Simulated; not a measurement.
# Electron–phonon scattering in HfB2 (P6/mmm)

How good a conductor is HfB2 (P6/mmm) when only phonons scatter, and how much computing does the answer need?

Method: DFT PBE, scalar-relativistic, plane waves, PAW.

**1. The structure**

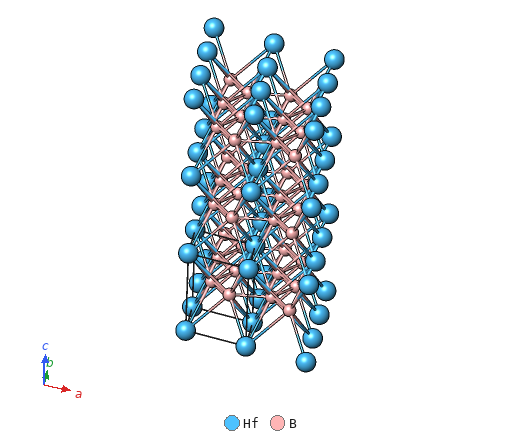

The cell as given, slightly off an axis (hafnium blue, boron pink). 2×3×3 cells are drawn. Some periodic images of atoms are drawn too.

Coordinates:

```cif
data_structure
_symmetry_space_group_name_H-M 'P 1'
_symmetry_Int_Tables_number 1
_cell_length_a 3.1400
_cell_length_b 3.1400
_cell_length_c 3.4800
_cell_angle_alpha 90.000
_cell_angle_beta 90.000
_cell_angle_gamma 120.000
_cell_volume 29.71
loop_
_atom_site_label
_atom_site_type_symbol
_atom_site_fract_x
_atom_site_fract_y
_atom_site_fract_z
_atom_site_occupancy
Hf1 Hf 0.00000 0.00000 0.00000 1
B2 B 0.33333 0.66667 0.50000 1
B3 B 0.66667 0.33333 0.50000 1
```

**2. Relaxing cell and atoms**

Lattice constant and positions set the bands and the force constants, so the cell is relaxed first.

input.yaml reads:

```yaml
crystal:
  lattice:
    - [3.14, 0.0, 0.0]
    - [-1.57, 2.7193197679, 0.0]
    - [0.0, 0.0, 3.48]
  atoms:
    - { symbol: Hf, position: [0.0, 0.0, 0.0] }
    - { symbol: B, position: [0.3333333333, 0.6666666667, 0.5] }
    - { symbol: B, position: [0.6666666667, 0.3333333333, 0.5] }
kpoints:
  mp_grid: { grid: [12, 12, 8] }
hamiltonian:
  xc: pbe
scf:
  occupations: { method: gaussian, width: 0.1 }
output:
  forces: true
  stress: true
  eigenvalues: true
relax:
  adjacent_minimum: "off"
  f_tol: 0.005
  max_steps: 80
  cell: { stress_tol: 0.05 }
```

The run is started by

```console
> dft run input.yaml --threads 4 --pin off --max-ram 10240MiB --backend cpu --events-out ev --progress --plain --runs-dir out
```

Numbers of over 12 decimals in the logs are rounded to 6 here.

The log of the run:

```text
Engine: dft, aarch64-unknown-linux-gnu
Pseudopotentials: kind: paw
Pseudopotential: Hf, paw, valence charge 26, recommended cutoff 420 eV (normal), Hf.paw
Pseudopotential: B, paw, valence charge 3, recommended cutoff 420 eV (normal), B.paw
Functional definition: PBE
  parameter kappa = 0.804
  parameter beta = 0.066725
  exchange = pbe_x(kappa = kappa, mu = beta*pi^2/3)
  correlation = pbe_c(beta = beta)
Crystal: 3 atoms, lattice volume = 29.715 Å³
Basis set: ecut = 420 eV, 563 PW (Γ), exchange–correlation on 48×48×48 points (8 copies of the dense FFT grid, shifted against one another)
Bands: 20, of which v1, the nominal top of the filled ones, is band 16 counted from 1 (15 counted from 0)
Symmetry: 24 space group operations
Space group: P6/mmm (ITA 191), of the structure as read, at distance tolerance 3.1e-5 Å
k-points: 95 of 1152
Non-local potential: Hf, projectors of the file, l = 0: 3, l = 1: 2, l = 2: 2, l = 3: 3
Non-local potential: B, projectors of the file, l = 0: 2, l = 1: 2, l = 2: 1
PAW form: soft (Blöchl's): semilocal exchange-correlation on the pseudo side does not see the compensation charge
PAW one-centre angular grid: Hf, 590 points (default); XC on 64 Gauss nodes
PAW one-centre angular grid: B, 110 points (default); XC on 64 Gauss nodes
Initial density: superposition of atomic densities (neutral atoms: chi_scale 0, normalization atom), corrected by the library's trained network
Initial wavefunctions: pseudopotential atomic-orbital guess
Functional: x = pbe(κ = 0.804, μ = 0.219515), c = pbe(β = 0.066725)
SCF iter   1: F=—  HF=-16036.219064 eV  |F-HF|=—  |Δ(HF+E_count)|=         —  Δρ=1.65e-3  dr2=1.07e-3  ethr=1.77e-3  ⟨swp⟩=3.9  Hψ=7324  notcnv=0
preconditioner: auto → none  [insulator: Δε(μ)=0.155 eV  Ē_g=17.456 eV  σ=0.100 eV  W_gap=0.53  n_scr=8 (ndim 8)  ℏωp=37.3 eV  f_vac=0.000  D(μ)=0.14/eV (n_scr^D=0)  ε∞_Penn≈5.6]
SCF iter   2: F=—  HF=-16036.218718 eV  |F-HF|=—  |Δ(HF+E_count)|=   3.46e-4  Δρ=5.40e-4  dr2=5.79e-5  ethr=3.34e-6  ⟨swp⟩=2.7  Hψ=4120  notcnv=0
SCF iter   3: F=—  HF=-16036.218714 eV  |F-HF|=—  |Δ(HF+E_count)|=   3.66e-6  Δρ=2.72e-4  dr2=8.02e-6  ethr=1.81e-7  ⟨swp⟩=2.0  Hψ=2683  notcnv=0
SCF iter   4: F=—  HF=-16036.218713 eV  |F-HF|=—  |Δ(HF+E_count)|=   1.49e-6  Δρ=1.20e-4  dr2=1.88e-6  ethr=2.51e-8  ⟨swp⟩=2.0  Hψ=3160  notcnv=0
SCF iter   5: F=—  HF=-16036.218712 eV  |F-HF|=—  |Δ(HF+E_count)|=   9.09e-7  Δρ=4.10e-5  dr2=1.24e-7  ethr=5.89e-9  ⟨swp⟩=2.1  Hψ=3436  notcnv=0
SCF iter   6: F=-16036.218712 eV  HF=-16036.218712 eV  |F-HF|=3.36e-9  |Δ(HF+E_count)|=   6.57e-8  Δρ=6.69e-6  dr2=3.51e-9  ethr=3.13e-10  ⟨swp⟩=4.3  Hψ=7052  notcnv=0
SCF 1 converged in 6 iterations: F = -16036.218712 eV  dr2 = 3.51e-9
  greatest PAW one-centre occupation: 0.998 electrons in one spin orbital (limit 2), on the Hf atom at site 0 (counted from 0), in its partial waves of l = 0
relax step   1: F+E_penalty+E_count = -16036.21871183 eV  Δ(F+E_penalty+E_count) = +0.000e0 eV  max|allowed force component| = 1.480e-16 eV/Å  Δτ_max = 0.0000 Å  P = +1.328 GPa  Ω = 29.715 Å³  (6 SCF iters, dr2 threshold 1.00e-7 eV, accepted)
Crystal: 3 atoms, lattice volume = 29.939 Å³
Initial density: handed on by an earlier stage of this run
Initial wavefunctions: those handed on with the density
iter 1 solved again at ethr=8.95e-7 eV; its pass at ethr=3.10e-3 eV (dr2=2.86e-4 eV) is discarded
SCF iter   1: F=—  HF=-16036.218985 eV  |F-HF|=—  |Δ(HF+E_count)|=         —  Δρ=7.78e-4  dr2=3.06e-4  ethr=8.95e-7  ⟨swp⟩=2.0  Hψ=10313  notcnv=0
preconditioner: auto → none  [insulator: Δε(μ)=0.167 eV  Ē_g=17.449 eV  σ=0.100 eV  W_gap=0.55  n_scr=8 (ndim 8)  ℏωp=37.2 eV  f_vac=0.000  D(μ)=0.14/eV (n_scr^D=0)  ε∞_Penn≈5.5]
SCF iter   2: F=—  HF=-16036.218911 eV  |F-HF|=—  |Δ(HF+E_count)|=   7.40e-5  Δρ=3.27e-4  dr2=5.57e-5  ethr=8.95e-7  ⟨swp⟩=2.0  Hψ=3265  notcnv=0
SCF iter   3: F=—  HF=-16036.218910 eV  |F-HF|=—  |Δ(HF+E_count)|=   1.28e-6  Δρ=1.28e-4  dr2=2.11e-6  ethr=1.74e-7  ⟨swp⟩=2.0  Hψ=3046  notcnv=0
SCF iter   4: F=—  HF=-16036.218911 eV  |F-HF|=—  |Δ(HF+E_count)|=   7.63e-7  Δρ=4.05e-5  dr2=2.70e-7  ethr=9.37e-10  ⟨swp⟩=5.4  Hψ=8904  notcnv=0
SCF iter   5: F=-16036.218911 eV  HF=-16036.218911 eV  |F-HF|=3.81e-9  |Δ(HF+E_count)|=   6.88e-8  Δρ=8.34e-6  dr2=5.72e-9  ethr=8.43e-10  ⟨swp⟩=4.1  Hψ=6633  notcnv=0
SCF 2 converged in 5 iterations: F = -16036.218911 eV  dr2 = 5.72e-9
relax step   2: F+E_penalty+E_count = -16036.21891073 eV  Δ(F+E_penalty+E_count) = -1.989e-4 eV  max|allowed force component| = 3.084e-16 eV/Å  Δτ_max = 0.0000 Å  P = -0.487 GPa  Ω = 29.939 Å³  energy of the carried Pulay correction = -2.577e-4 eV  (5 SCF iters, dr2 threshold 3.00e-7 eV, accepted)
Crystal: 3 atoms, lattice volume = 29.885 Å³
iter 1 solved again at ethr=6.37e-8 eV; its pass at ethr=3.10e-3 eV (dr2=2.04e-5 eV) is discarded
SCF iter   1: F=—  HF=-16036.219177 eV  |F-HF|=—  |Δ(HF+E_count)|=         —  Δρ=3.16e-4  dr2=2.56e-5  ethr=6.37e-8  ⟨swp⟩=2.4  Hψ=10243  notcnv=0
preconditioner: auto → none  [insulator: Δε(μ)=0.161 eV  Ē_g=17.445 eV  σ=0.100 eV  W_gap=0.54  n_scr=8 (ndim 8)  ℏωp=37.2 eV  f_vac=0.000  D(μ)=0.14/eV (n_scr^D=0)  ε∞_Penn≈5.5]
SCF iter   2: F=—  HF=-16036.219187 eV  |F-HF|=—  |Δ(HF+E_count)|=   9.58e-6  Δρ=1.32e-4  dr2=3.21e-6  ethr=6.37e-8  ⟨swp⟩=2.0  Hψ=3296  notcnv=0
SCF iter   3: F=—  HF=-16036.219186 eV  |F-HF|=—  |Δ(HF+E_count)|=   4.52e-7  Δρ=5.30e-5  dr2=9.47e-7  ethr=1.00e-8  ⟨swp⟩=2.0  Hψ=3042  notcnv=0
SCF iter   4: F=-16036.219186 eV  HF=-16036.219186 eV  |F-HF|=2.76e-9  |Δ(HF+E_count)|=   3.33e-7  Δρ=1.74e-5  dr2=3.22e-8  ethr=9.37e-10  ⟨swp⟩=5.3  Hψ=8761  notcnv=0
SCF 3 converged in 4 iterations: F = -16036.219186 eV  dr2 = 3.22e-8
relax step   3: F+E_penalty+E_count = -16036.21918608 eV  Δ(F+E_penalty+E_count) = -2.754e-4 eV  max|allowed force component| = 1.665e-16 eV/Å  Δτ_max = 0.0000 Å  P = -0.104 GPa  Ω = 29.885 Å³  energy of the carried Pulay correction = -2.014e-4 eV  (4 SCF iters, dr2 threshold 3.00e-7 eV, accepted)
[...]
relax step   4: F+E_penalty+E_count = -16036.21921672 eV  Δ(F+E_penalty+E_count) = -3.064e-5 eV  max|allowed force component| = 2.899e-16 eV/Å  Δτ_max = 0.0000 Å  P = +0.001 GPa  Ω = 29.874 Å³  energy of the carried Pulay correction = -1.866e-4 eV  (3 SCF iters, dr2 threshold 9.64e-8 eV, accepted)
Initial wavefunctions: pseudopotential atomic-orbital guess (no wavefunctions were taken with the density)
iter 1 solved again at ethr=6.11e-9 eV; its pass at ethr=3.10e-3 eV (dr2=1.96e-6 eV) is discarded
SCF iter   1: F=—  HF=-16036.219393 eV  |F-HF|=—  |Δ(HF+E_count)|=         —  Δρ=2.10e-5  dr2=8.19e-8  ethr=6.11e-9  ⟨swp⟩=3.6  Hψ=13470  notcnv=0
preconditioner: auto → none  [insulator: Δε(μ)=0.163 eV  Ē_g=17.447 eV  σ=0.100 eV  W_gap=0.54  n_scr=8 (ndim 8)  ℏωp=37.2 eV  f_vac=0.000  D(μ)=0.14/eV (n_scr^D=0)  ε∞_Penn≈5.5]
SCF iter   2: F=—  HF=-16036.219410 eV  |F-HF|=—  |Δ(HF+E_count)|=   1.75e-5  Δρ=1.29e-5  dr2=4.06e-8  ethr=2.56e-10  ⟨swp⟩=2.0  Hψ=3421  notcnv=0
SCF iter   3: F=—  HF=-16036.219410 eV  |F-HF|=—  |Δ(HF+E_count)|=   6.97e-9  Δρ=5.60e-6  dr2=3.71e-9  ethr=1.27e-10  ⟨swp⟩=2.0  Hψ=3324  notcnv=0
SCF iter   4: F=—  HF=-16036.219410 eV  |F-HF|=—  |Δ(HF+E_count)|=   2.49e-9  Δρ=2.12e-6  dr2=3.92e-10  ethr=1.16e-11  ⟨swp⟩=2.0  Hψ=2543  notcnv=0
SCF iter   5: F=—  HF=-16036.219410 eV  |F-HF|=—  |Δ(HF+E_count)|=  3.84e-10  Δρ=5.36e-7  dr2=1.78e-11  ethr=1.00e-12  ⟨swp⟩=4.2  Hψ=10156  notcnv=0
SCF iter   6: F=-16036.219410 eV  HF=-16036.219410 eV  |F-HF|=0.00e0  |Δ(HF+E_count)|=  4.73e-11  Δρ=5.72e-8  dr2=2.17e-13  ethr=1.00e-12  ⟨swp⟩=5.0  Hψ=8031  notcnv=0
SCF 5 converged in 6 iterations: F = -16036.219410 eV  dr2 = 2.17e-13
relax step   5: F+E_penalty+E_count = -16036.21941010 eV  Δ(F+E_penalty+E_count) = -1.934e-4 eV  max|allowed force component| = 2.837e-16 eV/Å  Δτ_max = 0.0000 Å  P = +0.008 GPa  Ω = 29.874 Å³  stress off target by 8.78e-3 GPa  SCF on the basis re-selected at this cell (its energy is not comparable with the rows above)  (6 SCF iters)
basis re-selected at this cell: Δ(F+E_penalty+E_count) = -1.934e-4 eV, ΔP = +0.007 GPa vs the last step (what re-selecting the basis moved, of the pressure what is left beyond the Pulay correction that the steps carried, after the strain that the cell walked since its last selection, with what the two solves' SCF thresholds leave and, on support functions, any second-order correction that the steps lacked; it is no m [...]
SCF converged after 6 iterations
Free energy (F): -16036.219410 eV
Harris-Foulkes:  -16036.219410 eV  (|F-HF|=0.00e0)
Internal energy: -16036.218713 eV  (E = F + TS)
E sigma→0 (E₀):  -16036.219062 eV
Entropy (-TS):   -0.000697 eV (-0.232 meV/atom)
Fermi energy:    20.357884 eV
--- Per-component energies (eV) ---
  E_band       = 124.698963
  E_kinetic    = 525.442224
  E_local      = -5290.788883  (includes V_loc(G=0)·N_el)
  E_nonlocal   = -1221.884423
  E_hartree    = 2520.742971
  E_xc         = -366.857492
  E_vxc        = -346.097914  (∫ρ·V_xc dr)
  E_paw        = -7085.340010  (= ΣΔE_a)
  E_vpaw       = 1416.542033  (= ΣTr[D̂ρ^β])
  E_aug_tail   = -0.000007  (compensation charges beyond the density's cutoff)
  E_ewald      = -5117.533093
  E_smearing   = -0.000697  (= −TS)
  E_closure    = -0.000000  (closes the sum)
  Σ components = -16036.219410   (vs F -16036.219410, Δ=0.00e0)
--- Forces (eV/Å), atoms counted from 1 ---
  atom   1  Hf    -0.00000000    -0.00000000     0.00000000
  atom   2  B      0.00000000    -0.00000000    -0.00000000
  atom   3  B     -0.00000000     0.00000000     0.00000000
  max |Σ_I F_I| component: 5.55e-17 eV/Å
--- Stress (GPa, compression-positive) ---
        0.008781       0.000000      -0.000000
       -0.000000       0.008781      -0.000000
       -0.000000      -0.000000       0.007846
  P = ⅓ Tr σ = 0.0085 GPa (0.085 kbar)
--- Band table (eV; the first three rows and the last of 95) ---
  k-point 0: bands = [... 12 lower, 17.3931, 17.5100, 17.5100, 17.6448, 24.3775, 24.3775, 24.9902, 24.9902]
  k-point 1: bands = [... 12 lower, 15.9071, 17.6689, 17.6689, 19.0480, 23.0615, 23.0615, 24.4826, 24.4826]
  k-point 2: bands = [... 12 lower, 14.2724, 18.1276, 18.1276, 20.5342, 21.7841, 21.7841, 23.3108, 23.3108]
  k-point 94: bands = [... 12 lower, 11.3199, 14.9015, 17.2350, 17.2350, 24.7941, 25.7842, 27.2451, 27.2451]
--- Relaxed structure (4 steps of the walk, 4 accepted, 1 SCFs on fresh bases) ---
  F+E_penalty+E_count = -16036.21941010 eV   max|allowed force component| = 2.837e-16 eV/Å   (the final SCF, on the basis selected at the relaxed cell)
  cell:  # Å, volume = 29.8738 Å³
    - [3.144068, 0.0, 0.0]
    - [-1.572034, 2.722843, 0.0]
    - [0.0, 0.0, 3.489602]
  atoms:
    - { symbol: Hf, position: [0, 0, 0.0] }
    - { symbol: B, position: [0.333333, 0.666667, 0.5] }
    - { symbol: B, position: [0.666667, 0.333333, 0.5] }
```

Elapsed: 4.6 s, on 4 threads of Arm Neoverse V1, shared host; peak memory 0.38 GiB.

Relaxation path:

```tsv
step	energy less that of the first step (eV)	largest force component (eV/Å)	pressure (GPa)	volume (Å³)
1	0.0000	0.0000	1.33	29.71
2	-0.0002	0.0000	-0.49	29.94
3	-0.0005	0.0000	-0.10	29.88
4	-0.0005	0.0000	0.00	29.87
5*	-0.0007	0.0000	0.01	29.87
```

Relaxation steps marked * repeat the geometry before them on a plane-wave basis chosen anew for their cell, so energy and pressure can jump there.

The run keeps the 24 symmetry operations that it works with, so distortions that break them were not tested.

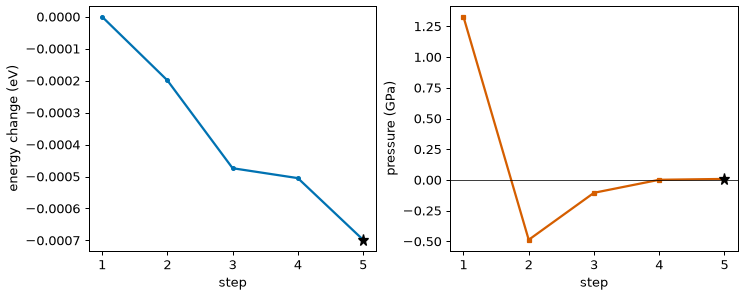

Energy and pressure along the relaxation. Stars mark steps on a basis chosen anew.

```tsv
conventional cell, symmetrised	before	after	change
a (Å)	3.140	3.144	+0.1 %
b (Å)	3.140	3.144	+0.1 %
c (Å)	3.480	3.490	+0.3 %
volume (Å³/atom)	9.90	9.96	+0.5 %
```

Final coordinates:

```xyz
3
Lattice="3.1441 0.0000 0.0000 -1.5720 2.7228 0.0000 0.0000 0.0000 3.4896" Properties=species:S:1:pos:R:3 pbc="T T T"
Hf    0.0000    0.0000    0.0000
B     0.0000    1.8152    1.7448
B     1.5720    0.9076    1.7448
```

Numbers from this step:

- pressure: 0.008470 GPa
- volume per atom: 9.958 Å³
- metallic on mesh: yes
- gap on the k-mesh: 0 eV

The largest force is now zero by symmetry and the largest stress component 0.0088 GPa.

**3. Tight relaxation**

No force is left; the cell is relaxed once more with another smearing and tight thresholds.

input.yaml, the sections that differ from step 2:

```yaml
crystal:
  lattice:
    - [3.1440680944, 0.0, 0.0]
    - [-1.5720340472, 2.722842841, 0.0]
    - [0.0, 0.0, 3.4896017966]
  atoms:
    - { symbol: Hf, position: [0.0, 0.0, 0.0] }
    - { symbol: B, position: [0.3333333333, 0.6666666667, 0.5] }
    - { symbol: B, position: [0.6666666667, 0.3333333333, 0.5] }
scf:
  occupations: { method: methfessel_paxton, width: 0.2 }
relax:
  adjacent_minimum: "off"
  f_tol: 0.001
  max_steps: 60
  cell: { stress_tol: 0.01 }
# kpoints, hamiltonian, output: as in step 2
```

The log of the run:

```text
[the first part of the log is left out]
  E_vxc        = -346.096698  (∫ρ·V_xc dr)
  E_paw        = -7085.339032  (= ΣΔE_a)
  E_vpaw       = 1416.544104  (= ΣTr[D̂ρ^β])
  E_aug_tail   = -0.000007  (compensation charges beyond the density's cutoff)
  E_ewald      = -5117.457322
  E_smearing   = 0.000559  (= −TS)
  E_closure    = -0.000000  (closes the sum)
  Σ components = -16036.218866   (vs F -16036.218866, Δ=0.00e0)
[...]
--- Stress (GPa, compression-positive) ---
       -0.001457       0.000000       0.000000
       -0.000000      -0.001457       0.000000
        0.000000       0.000000      -0.000415
  P = ⅓ Tr σ = -0.0011 GPa (-0.011 kbar)
--- Band table (eV; the first three rows and the last of 95) ---
[...]
--- Relaxed structure (3 steps of the walk, 3 accepted, 1 SCFs on fresh bases) ---
[...]
cell:  # Å, volume = 29.8747 Å³
    - [3.144003, 0.0, 0.0]
    - [-1.572002, 2.722787, 0.0]
    - [0.0, 0.0, 3.489855]
  atoms:
    - { symbol: Hf, position: [0, 0, 0.0] }
    - { symbol: B, position: [0.333333, 0.666667, 0.5] }
    - { symbol: B, position: [0.666667, 0.333333, 0.5] }
```

It took 3.5 s on 4 threads; peak memory 0.38 GiB; 12 s of CPU time.

Little changed from the start: no atom moved by 0.005 Å and no cell edge by 0.1 %.

Numbers from this step:

```
pressure : -0.001110 GPa
```

The largest force is now zero by symmetry and the largest stress component 0.0015 GPa, small enough for phonons.

[end of part 1 of 4]

[Logs are printed without paths, hosts, clocks, repeated set-up lines and the standing remarks that a program may print on its own settings, such as how far it seeks lower states.]

[Hosts, paths, dates, database ids (printed as entryN), source tags and the programs' standing remarks are cut or masked in the printed files.]
